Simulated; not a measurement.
Single-point calculation of Ag2Ir

- system: Ag2Ir (I4/mmm, 3 atoms in the cell)
- method: DFT, PBEsol, plane waves, PAW, no spin polarisation

The structure derives from an entry of the Crystallography Open Database.

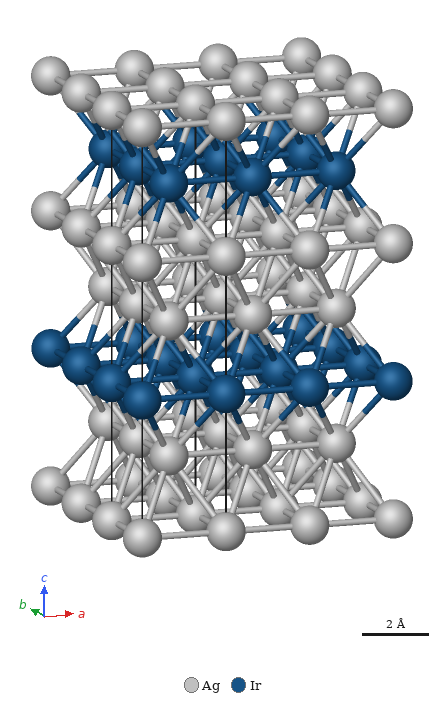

The input geometry (ball-and-stick view of the cell 2 times as large as that of the calculation, set on its symmetry axes, repeated 3 × 3 × 1, seen slightly off an axis). Near neighbours in the crystal (not all of them lie inside the picture): Ag has 8 Ag at 2.71 to 2.90 Å and 4 Ir at 2.84 Å; Ir has 8 Ag at 2.84 Å and 4 Ir at 2.71 Å.

Input:
```yaml
crystal:
  lattice:
    - [0.0, -2.7107033151, 0.0]
    - [2.7107033151, 0.0, 0.0]
    - [-1.3553516575, 1.3553516575, 6.3805001079]
  atoms:
    - { symbol: Ag, position: [-0.002180997, -0.002180997, -0.0043619941] }
    - { symbol: Ag, position: [0.6688476637, 0.6688476637, 0.3376953274] }
    - { symbol: Ir, position: [0.3333333333, 0.3333333333, 0.6666666667] }
basis:
  ecutwfc: 420
kpoints:
  mp_grid: { grid: [14, 14, 14], shift: [0.5, 0.5, 0.5] }
hamiltonian:
  xc: pbesol
scf:
  occupations: { method: tetrahedron_uncorrected }
output:
  forces: true
  eigenvalues: true
  stress: true
```

Command:
```bash
dft run input.yaml --threads 2 --pin off --max-ram 5120MiB --backend cpu --events-out ev --progress --plain --runs-dir out
```

The program's output:
```
Warning: crystal.symmetry: narrowed to the stabiliser of the k-point mesh — unitary ops 16 → 8; excluded 8 operations that carry a point of the 14×14×14 mesh (shift [0.5, 0.5, 0.5]) off the mesh (the run samples exactly the mesh kpoints.mp_grid names, as under crystal.symmetry.detect: false, and its converged state has the mesh's symmetry, not the crystal's; ε∞, the Born charges and the force constants of a linear response (`dielectric:` by the response, `phonons.method: dfpt`) are averaged over those of the crystal's operations that the state keeps within a tolerance, where `mesh_tensors`, `unaveraged_element` or `gamma_mean_max_change_ev_ang2` stands beside them; a row that `dielectric.field_direction` solves alone is averaged likewise, with nothing beside; a Γ-centred mesh of equal divisions is mapped onto itself by every operation and keeps the whole group, as does a half-shifted one under kpoints.further_shifts: images)
Engine: dft, x86_64-unknown-linux-gnu
Pseudopotentials: kind: paw
Pseudopotential: Ag, paw, valence charge 19, recommended cutoff 420 eV (normal), Ag.paw
Pseudopotential: Ir, paw, valence charge 17, recommended cutoff 420 eV (normal), Ir.paw
Functional definition: PBEsol
  exchange = pbesol_x
  correlation = pbesol_c
Crystal: 3 atoms, lattice volume = 46.883 Å³
Basis set: ecut = 420 eV, 913 PW (Γ), exchange–correlation on 40×40×90 points (8 copies of the dense FFT grid, shifted against one another)
Bands: 33, of which v1, the nominal top of the filled ones, is band 28 counted from 1 (27 counted from 0)
Symmetry: 8 space group operations
k-points: 420 of 2744
Non-local potential: Ag, projectors of the file, l = 0: 3, l = 1: 2, l = 2: 2, l = 3: 1
Non-local potential: Ir, projectors of the file, l = 0: 3, l = 1: 2, l = 2: 2, l = 3: 1
PAW form: soft (Blöchl's): semilocal exchange-correlation on the pseudo side does not see the compensation charge
PAW frozen core: Ag, regenerated for the run's functional, and the local potential with it (the file was generated under x = pbe(κ = 0.804, μ = 0.2195149727645171), c = pbe(β = 0.06672455060314922))
PAW frozen core: Ir, regenerated for the run's functional, and the local potential with it (the file was generated under x = pbe(κ = 0.804, μ = 0.2195149727645171), c = pbe(β = 0.06672455060314922))
PAW one-centre angular grid: Ag, 590 points (default); XC on 64 Gauss nodes
PAW one-centre angular grid: Ir, 590 points (default); XC on 64 Gauss nodes
Initial density: superposition of atomic densities (neutral atoms: chi_scale 0, normalization atom), corrected by the library's trained network
Initial wavefunctions: pseudopotential atomic-orbital guess
Functional: x = pbesol(κ = 0.804, μ = 0.12345679012345678), c = pbesol(β = 0.046)
SCF iter   1: F=—  HF=-26842.399768 eV  |F-HF|=—  |Δ(HF+E_count)|=         —  Δρ=1.14e-2  dr2=6.93e-2  ethr=1.77e-3  ⟨swp⟩=5.1  Hψ=47721  notcnv=0
preconditioner: auto → Kerker (q_TF=auto, 2.802 Å⁻¹)  [metal: no gap  n_scr=20 (ndim 8)  ℏωp=30.2 eV  f_vac=0.000]
SCF iter   2: F=—  HF=-26842.385110 eV  |F-HF|=—  |Δ(HF+E_count)|=   1.47e-2  Δρ=4.19e-3  dr2=1.29e-2  ethr=1.26e-4  ⟨swp⟩=3.0  Hψ=25374  notcnv=0  defer=306
SCF iter   3: F=—  HF=-26842.382328 eV  |F-HF|=—  |Δ(HF+E_count)|=   2.78e-3  Δρ=1.29e-3  dr2=1.33e-3  ethr=2.34e-5  ⟨swp⟩=2.8  Hψ=21824  notcnv=0  defer=306
SCF iter   4: F=—  HF=-26842.382067 eV  |F-HF|=—  |Δ(HF+E_count)|=   2.60e-4  Δρ=5.73e-4  dr2=5.09e-4  ethr=2.42e-6  ⟨swp⟩=2.7  Hψ=22584  notcnv=0  defer=306
SCF iter   5: F=—  HF=-26842.382013 eV  |F-HF|=—  |Δ(HF+E_count)|=   5.50e-5  Δρ=1.98e-4  dr2=4.66e-5  ethr=9.25e-7  ⟨swp⟩=2.0  Hψ=15267  notcnv=0  defer=306
SCF iter   6: F=—  HF=-26842.381993 eV  |F-HF|=—  |Δ(HF+E_count)|=   1.91e-5  Δρ=5.29e-5  dr2=1.94e-6  ethr=8.47e-8  ⟨swp⟩=2.3  Hψ=19735  notcnv=0  defer=306
SCF iter   7: F=-26842.381993 eV  HF=-26842.381993 eV  |F-HF|=3.82e-9  |Δ(HF+E_count)|=   2.86e-7  Δρ=1.00e-5  dr2=3.33e-8  ethr=1.82e-10  ⟨swp⟩=4.2  Hψ=56856  notcnv=0
SCF 1 converged in 7 iterations: F = -26842.381993 eV  dr2 = 3.33e-8
  greatest PAW one-centre occupation: 1.001 electrons in one spin orbital (limit 2), on the Ag atom at site 1 (counted from 0), in its partial waves of l = 0
```

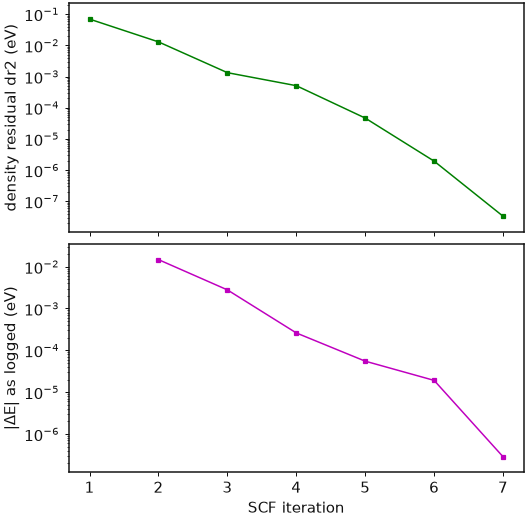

Convergence of the self-consistent field: density residual dr2 and size of the energy change against the SCF iteration. The residual falls at every step.

```
SCF converged after 7 iterations
Free energy (F): -26842.381993 eV
Harris-Foulkes:  -26842.381993 eV  (|F-HF|=3.82e-9)
Internal energy: -26842.381968 eV  (E = F + TS)
E sigma→0 (E₀):  -26842.381993 eV
Entropy (-TS):   -0.000025 eV (-0.008 meV/atom)
Fermi energy:    20.057208 eV
--- Per-component energies (eV) ---
  E_band       = -528.133821
  E_kinetic    = 1678.002189
  E_local      = -5331.675428  (includes V_loc(G=0)·N_el)
  E_nonlocal   = 241.290375
  E_hartree    = 2353.889160
  E_xc         = -633.856021
  E_vxc        = -768.459945  (∫ρ·V_xc dr)
  E_paw        = -16756.885213  (= ΣΔE_a)
  E_vpaw       = -1055.065970  (= ΣTr[D̂ρ^β])
  E_aug_tail   = 0.000656  (compensation charges beyond the density's cutoff)
  E_ewald      = -8394.058448
  E_core_change = 0.910763  (= ΣΔE_core)
  E_smearing   = -0.000025  (= −TS)
  E_closure    = 0.000000  (closes the sum)
  Σ components = -26842.381993   (vs F -26842.381993, Δ=0.00e0)
--- Forces (eV/Å), atoms counted from 1 ---
  atom   1  Ag    -0.00000000     0.00000000    -0.01523112
  atom   2  Ag     0.00000000    -0.00000000     0.01523112
  atom   3  Ir     0.00000000     0.00000000     0.00000000
  max |Σ_I F_I| component: 1.73e-18 eV/Å
--- Stress (GPa, compression-positive) ---
        0.292829      -0.007907      -0.000000
       -0.007907       0.292829       0.000000
       -0.000000       0.000000      -0.220462
  P = ⅓ Tr σ = 0.1217 GPa (1.217 kbar)
--- Band table (eV; the first three rows and the last of 420) ---
  k-point 0: bands = ["-71.8789", "-71.8675", "-71.7053", "-35.4021", "-35.3203", "-35.3026", "-35.3007", "-35.2785", "-35.2781", "-28.4622", "-28.4116", "-28.4112", "11.2905", "13.5669", "13.6343", "13.6766", "14.0027", "15.6507", "15.7183", "15.7302", "16.0953", "16.7652", "16.7984", "16.8900", "17.0952", "17.2510", "18.5142", "19.8901", "20.0528", "20.8992", "30.4938", "33.0678", "34.0118"]
  k-point 1: bands = ["-71.8787", "-71.8676", "-71.7052", "-35.4023", "-35.3202", "-35.3026", "-35.3007", "-35.2785", "-35.2781", "-28.4622", "-28.4116", "-28.4112", "11.3529", "13.5177", "13.5920", "13.6431", "14.0482", "15.6247", "15.7390", "15.7514", "15.9105", "16.7257", "16.7614", "16.8839", "17.0957", "17.3142", "18.7640", "19.9160", "20.1375", "20.8991", "29.6708", "33.4363", "33.6057"]
  k-point 2: bands = ["-71.8786", "-71.8678", "-71.7052", "-35.4025", "-35.3199", "-35.3027", "-35.3008", "-35.2784", "-35.2781", "-28.4622", "-28.4116", "-28.4112", "11.4536", "13.4577", "13.4949", "13.6048", "14.1045", "15.5966", "15.6867", "15.7917", "15.8053", "16.6733", "16.7059", "16.8829", "17.0947", "17.3388", "19.0784", "19.9531", "20.2981", "20.8989", "28.8181", "33.1566", "33.2360"]
  k-point 419: bands = ["-71.8448", "-71.8447", "-71.6624", "-35.4670", "-35.4668", "-35.4295", "-35.4285", "-35.3274", "-35.3266", "-28.7805", "-28.7803", "-28.3816", "13.3282", "13.6710", "13.7066", "14.1335", "14.2012", "14.6228", "15.6436", "16.4900", "17.4327", "17.4960", "17.7437", "17.7881", "18.7470", "19.8075", "22.0170", "23.1470", "24.4023", "25.1279", "28.7864", "28.9165", "29.0716"]
```

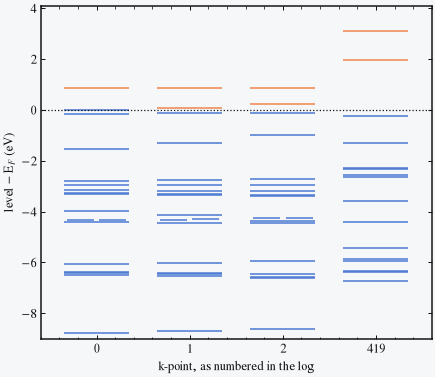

Kohn–Sham levels near the Fermi level (dotted) at the few k-points that the log prints; levels within 0.02 eV of each other stand side by side. The system is metallic on the full mesh.

Results in brief:

```tsv
quantity	value
outcome	converged
space group (tolerance 0.01 Å)	I4/mmm (139)
electrons treated	55
free energy	−26842.3820 eV
Fermi energy	20.057 eV
gap on the k-point mesh	none (metallic)
pressure	0.12 GPa
largest force (length of the vector)	0.015 eV/Å
hardware	2 threads of Intel Xeon (Sapphire Rapids), 32 GiB of memory available, shared host
wall time	12 s (CPU time 23 s)
peak memory	0.74 GiB
```

Notes:

Settings chosen away from the usual ones: kpoints.mp_grid.shift set to [0.5, 0.5, 0.5]; scf.occupations.width removed; scf.occupations.method set to tetrahedron_uncorrected (from gaussian). Warnings of the run: the k-point mesh lowers the symmetry that the run can use. Spin–orbit coupling is left out, which matters for Ir.
